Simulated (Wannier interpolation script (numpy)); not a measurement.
# How Ir turns charge current into spin current

Iridium (Ir) in the cubic space group Fm3̄m, with a = 3.831 Å. The run is a PBE calculation with spin–orbit coupling in Quantum ESPRESSO; Wannier functions (6 × 6 × 6 k-points) carry it to the 144 × 144 × 144 points of the sum, with Fermi occupations at 100 K. Here σ^z_xy means spin along z carried along x by a field along y, in units of (ħ/e) S/cm; papers that use ħ/2e print twice the number. In this cubic crystal one number holds for every such set of perpendicular axes, up to the sign.

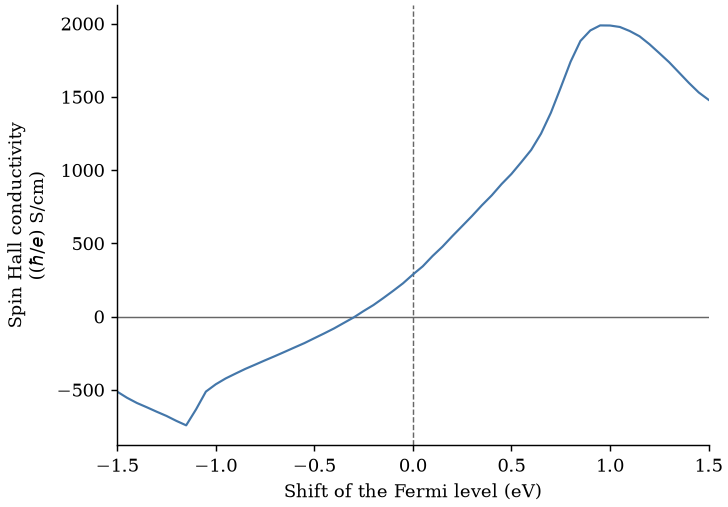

**How large is the spin Hall conductivity at the Fermi level?** 287 (ħ/e) S/cm.

**Does the sign change within the plot, and where?** Yes, at about −0.30 eV.

**Would a small change of filling matter?** Yes: within ±0.1 eV the value runs from 176 to 413 (ħ/e) S/cm.

Other potentials or Wannier functions can move such values by a tenth or more. Shifting the Fermi level leaves the bands as they are, which real doping does only roughly. The sum holds the intrinsic contribution only, without scattering.

Measured cost of this study's runs, whether or not they are used above (PBE, spin-orbit, Ir, 1 atom, cutoff 789.1 eV), on shared hosts:

| program | run | k-mesh | hardware | wall time |
| --- | --- | --- | --- | --- |
| Quantum ESPRESSO's pw.x | SCF | 9×9×9 | 4 MPI ranks of Arm Neoverse V2 | 4.6 s |
| Quantum ESPRESSO's pw.x | states at fixed density | 6×6×6 | 4 MPI ranks of Arm Neoverse V2 | 46 s |
| Wannier interpolation script | sums over meshes up to 144×144×144 | 6×6×6 | 4 threads of Arm Neoverse V2 | 27 s |

Each time is that of one step. Some steps read the files of earlier runs, which need not all be listed here.
